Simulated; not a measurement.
Single-point calculation of Th$_{2}$N$_{2}$O

System: Th$_{2}$N$_{2}$O (P-3m1, 5 atoms in the cell).
Method: DFT PBE, scalar-relativistic, plane waves, PAW, no spin polarisation.

The structure derives from a Materials Project entry. Figures and captions count atoms from 1; the log counts them from 0 in places.

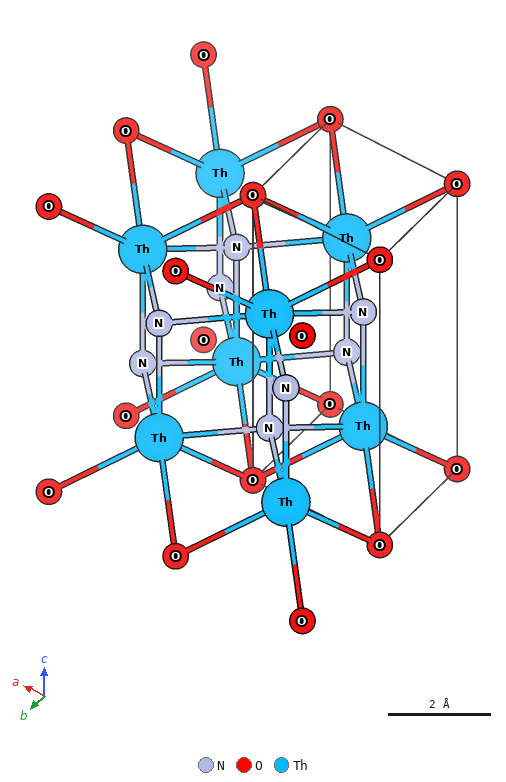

The input geometry (ball-and-stick view of the cell of the calculation, repeated 2 × 2 × 1, seen at an oblique angle). Near neighbours in the crystal (not all of them lie inside the picture): N has 4 Th at 2.42 to 2.46 Å; O has 6 Th at 2.81 Å; Th has 4 N at 2.42 to 2.46 Å and 3 O at 2.81 Å.

**Input**
```yaml
crystal:
  lattice:
    - [4.0714067956, 0.0, 0.0]
    - [-2.0357033977, 3.5259417141, 0.0]
    - [0.0, 0.0, 6.1391626254]
  atoms:
    - { symbol: "N", position: [0.3333333333, 0.6666666667, 0.65244626] }
    - { symbol: "N", position: [0.6666666667, 0.3333333333, 0.34755374] }
    - { symbol: O, position: [0.0, 0.0, 0.0] }
    - { symbol: Th, position: [0.3333333333, 0.6666666667, 0.25214988] }
    - { symbol: Th, position: [0.6666666667, 0.3333333333, 0.74785012] }
basis:
  ecutwfc: 420
  ecutrho_ratio: 4
kpoints:
  mp_grid: { grid: [6, 6, 4] }
hamiltonian:
  xc: pbe
scf:
  occupations: { method: gaussian, width: 0.05 }
output:
  forces: true
  stress: true
  eigenvalues: true
```

Run as:
```bash
dft run input.yaml --threads 8 --pin off --max-ram 12288MiB --backend cpu --events-out ev --progress --plain --runs-dir out
```

**Log**
```
Engine: dft, aarch64-unknown-linux-gnu
Pseudopotentials: kind: paw
Pseudopotential: N, paw, valence charge 5, recommended cutoff 420 eV (normal), N.paw
Pseudopotential: O, paw, valence charge 6, recommended cutoff 420 eV (normal), O.paw
Pseudopotential: Th, paw, valence charge 12, recommended cutoff 420 eV (normal), Th.paw
Functional definition: PBE
  parameter kappa = 0.804
  parameter beta = 0.06672455060314922
  exchange = pbe_x(kappa = kappa, mu = beta*pi^2/3)
  correlation = pbe_c(beta = beta)
Crystal: 5 atoms, lattice volume = 88.131 Å³
Basis set: ecut = 420 eV, 1725 PW (Γ), exchange–correlation on 60×60×90 points (8 copies of the dense FFT grid, shifted against one another)
Bands: 25, of which v1, the nominal top of the filled ones, is band 20 counted from 1 (19 counted from 0)
Symmetry: 12 space group operations
Space group: P-3m1 (ITA 164), of the structure as read, at distance tolerance 4.5e-5 Å
k-points: 24 of 144
Non-local potential: N, projectors of the file, l = 0: 2, l = 1: 2, l = 2: 1
Non-local potential: O, projectors of the file, l = 0: 2, l = 1: 2, l = 2: 1
Non-local potential: Th, projectors of the file, l = 0: 3, l = 1: 2, l = 2: 2, l = 3: 3
PAW form: soft (Blöchl's): semilocal exchange-correlation on the pseudo side does not see the compensation charge
PAW one-centre angular grid: N, 110 points (default); XC on 64 Gauss nodes
PAW one-centre angular grid: O, 110 points (default); XC on 64 Gauss nodes
PAW one-centre angular grid: Th, 590 points (default); XC on 64 Gauss nodes
Initial density: superposition of atomic densities (neutral atoms: chi_scale 0, normalization atom), corrected by the library's trained network
Initial wavefunctions: pseudopotential atomic-orbital guess
Functional: x = pbe(κ = 0.804, μ = 0.2195149727645171), c = pbe(β = 0.06672455060314922)
SCF iter   1: F=—  HF=-27811.261953 eV  |F-HF|=—  |Δ(HF+E_count)|=         —  Δρ=3.31e-3  dr2=4.59e-3  ethr=1.77e-3  ⟨swp⟩=5.3  Hψ=2724  notcnv=0
preconditioner: auto → Resta (q_TF=auto, 2.392 Å⁻¹)  ε∞=5.1  [insulator: Δε(μ)=1.995 eV  Ē_g=11.731 eV  σ=0.050 eV  W_gap=1.00  n_scr=22 (ndim 8)  ℏωp=23.7 eV  f_vac=0.003  D(μ)=0.00/eV (n_scr^D=0)  ε∞_Penn≈5.1]
SCF iter   2: F=—  HF=-27811.264582 eV  |F-HF|=—  |Δ(HF+E_count)|=   2.63e-3  Δρ=1.87e-3  dr2=1.07e-3  ethr=1.15e-5  ⟨swp⟩=2.0  Hψ=1320  notcnv=0  defer=7
SCF iter   3: F=—  HF=-27811.266405 eV  |F-HF|=—  |Δ(HF+E_count)|=   1.82e-3  Δρ=9.73e-4  dr2=6.75e-4  ethr=2.68e-6  ⟨swp⟩=2.0  Hψ=1008  notcnv=0
automatic band count: iteration 3 solves 24 bands in place of 25: the levels show a gap, and the empty bands left out lie too high to hold charge; the band table lists the bands solved (type scf.n_extra_bands for more)
SCF iter   4: F=—  HF=-27811.266574 eV  |F-HF|=—  |Δ(HF+E_count)|=   1.70e-4  Δρ=1.39e-4  dr2=1.60e-5  ethr=1.69e-6  ⟨swp⟩=2.0  Hψ=786  notcnv=0
SCF iter   5: F=—  HF=-27811.266546 eV  |F-HF|=—  |Δ(HF+E_count)|=   2.89e-5  Δρ=8.60e-5  dr2=7.00e-6  ethr=4.01e-8  ⟨swp⟩=2.0  Hψ=1008  notcnv=0
SCF iter   6: F=—  HF=-27811.266545 eV  |F-HF|=—  |Δ(HF+E_count)|=   4.10e-7  Δρ=2.58e-5  dr2=6.91e-7  ethr=1.75e-8  ⟨swp⟩=2.0  Hψ=840  notcnv=0
SCF iter   7: F=-27811.266545 eV  HF=-27811.266545 eV  |F-HF|=3.29e-8  |Δ(HF+E_count)|=   1.71e-7  Δρ=6.80e-6  dr2=5.08e-8  ethr=2.50e-10  ⟨swp⟩=4.9  Hψ=2894  notcnv=0
SCF 1 converged in 7 iterations: F = -27811.266545 eV  dr2 = 5.08e-8
  greatest PAW one-centre occupation: 0.979 electrons in one spin orbital (limit 2), on the Th atom at site 4 (counted from 0), in its partial waves of l = 0
SCF converged after 7 iterations
Free energy (F): -27811.266545 eV
Harris-Foulkes:  -27811.266545 eV  (|F-HF|=3.29e-8)
Internal energy: -27811.266545 eV  (E = F + TS)
E sigma→0 (E₀):  -27811.266545 eV
Fermi energy:    13.280633 eV
--- Per-component energies (eV) ---
  E_band       = 24.574534
  E_kinetic    = 880.013425
  E_local      = -1364.681711  (includes V_loc(G=0)·N_el)
  E_nonlocal   = 455.816382
  E_hartree    = 409.885367
  E_xc         = -971.288639
  E_vxc        = -601.114470  (∫ρ·V_xc dr)
  E_paw        = -24508.299217  (= ΣΔE_a)
  E_vpaw       = -165.231420  (= ΣTr[D̂ρ^β])
  E_aug_tail   = 0.002544  (compensation charges beyond the density's cutoff)
  E_ewald      = -2712.714697
  E_smearing   = -0.000000  (= −TS)
  E_closure    = 0.000000  (closes the sum)
  Σ components = -27811.266545   (vs F -27811.266545, Δ=0.00e0)
--- Forces (eV/Å), atoms counted from 1 ---
  atom   1  N     -0.00000000     0.00000000     0.02904323
  atom   2  N      0.00000000     0.00000000    -0.02904323
  atom   3  O     -0.00000000     0.00000000     0.00000000
  atom   4  Th     0.00000000    -0.00000000     1.00614630
  atom   5  Th    -0.00000000     0.00000000    -1.00614630
  max |Σ_I F_I| component: 1.85e-17 eV/Å
--- Stress (GPa, compression-positive) ---
      -13.584776      -0.000000       0.000000
       -0.000000     -13.584776       0.000000
       -0.000000       0.000000     -10.586102
  P = ⅓ Tr σ = -12.5852 GPa (-125.852 kbar)
--- Band table (eV; the first three rows and the last of 24) ---
  k-point 0: bands = ["-25.9412", "-25.8382", "-5.7348", "-3.9171", "-3.7654", "-3.7654", "-3.5244", "-3.5244", "-3.4196", "-0.0695", "0.6326", "8.7688", "8.7688", "9.0755", "9.7547", "9.7547", "10.2009", "10.7269", "10.7269", "11.6015", "14.2924", "14.6997", "14.6997", "15.3399"]
  k-point 1: bands = ["-25.9266", "-25.8532", "-5.5852", "-4.3542", "-3.7350", "-3.7350", "-3.5559", "-3.5559", "-3.1762", "-0.0299", "0.7192", "8.6379", "8.6379", "8.9767", "9.8896", "9.8896", "10.1559", "10.7611", "10.7611", "11.1621", "14.5353", "14.8045", "14.8045", "15.4724"]
  k-point 2: bands = ["-25.8969", "-25.8832", "-5.3243", "-4.7867", "-3.6848", "-3.6848", "-3.6072", "-3.6072", "-3.0480", "0.0112", "0.8039", "8.5359", "8.5359", "8.9359", "9.9759", "9.9759", "10.1233", "10.6697", "10.8202", "10.8202", "14.9020", "14.9087", "14.9087", "15.3283"]
  k-point 23: bands = ["-25.8460", "-25.8460", "-5.4101", "-5.2669", "-5.2669", "-4.2264", "-3.6785", "-3.6785", "-3.0496", "1.6557", "1.6557", "8.5540", "8.5540", "9.5526", "10.4977", "10.4977", "10.6407", "10.8786", "10.8786", "12.1406", "14.6936", "15.3998", "15.4254", "15.4254"]
```

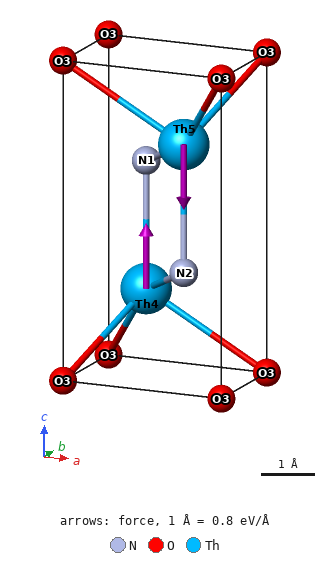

Forces on the atoms as pink arrows (ball-and-stick view of the cell of the calculation, seen slightly off an axis; atoms are numbered from 1 in the order of the input); the smallest are left out. The largest act on Th4, Th5 (1.01 eV/Å). The geometry is not a stationary point of this energy.

**Results in brief**

- outcome: converged
- space group (tolerance 0.01 Å): P-3m1 (164)
- electrons treated: 40
- free energy: −27811.2665 eV
- Fermi energy: 13.281 eV
- gap on the k-point mesh: 2.00 eV
- pressure: −12.59 GPa
- largest force (length of the vector): 1.006 eV/Å
- hardware: 8 threads of an Arm (aarch64) CPU, shared host
- wall time: 1.6 s (CPU time 7.2 s)
- peak memory: 0.48 GiB

**Notes**

Spin–orbit coupling is left out, which matters for Th. The cell is under a tension of 12.6 GPa at this level, so it is not at its equilibrium volume.
